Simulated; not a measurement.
# Ca: electrical resistivity against temperature

Calcium (Ca), cubic, space group Fm3̄m (No. 225); a = 5.524 Å. Computed with PBE: phonons by linear response on 6 × 6 × 6 wavevectors and couplings interpolated to a 32 × 32 × 32 mesh, at the computed lattice constants.

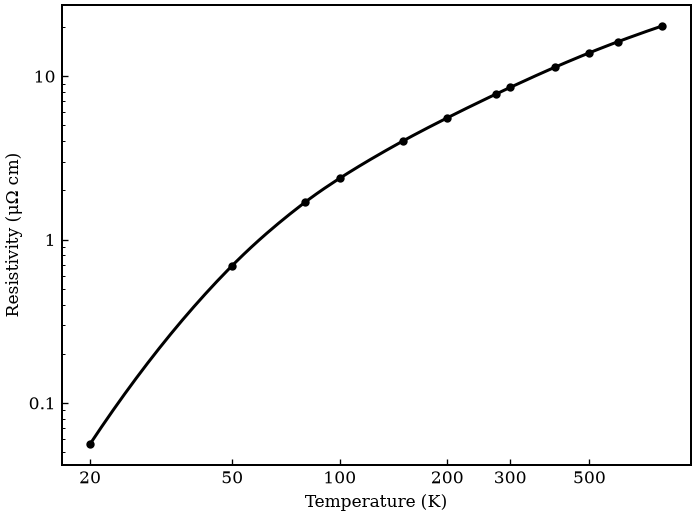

At 300 K scattering by phonons gives 8.54 μΩ cm. The measured resistivity of Ca is 3.45 μΩ cm, so the calculation is 148 % too high. Above room temperature the resistivity rises as T to the power 0.88, almost in proportion to T. Between 20 and 50 K the resistivity rises as T to the power 2.7: fewer phonons are excited, and those that are scatter electrons through small angles. Between the two finest meshes of electron states the value at 300 K still changes by 3 %. Impurities, defects and surfaces, which add to the resistivity of a real sample, are left out.

Cost of the run (DFPT phonons and electron-phonon coupling, PBE, Ca, 1 atom, k-mesh 18×18×18, cutoff 420 eV, q-mesh 6×6×6, dense mesh 32×32×32): 73 s of wall time on 1 × NVIDIA GB200 (shared by up to 2 runs) with 16 threads of Arm Neoverse V2, shared host.
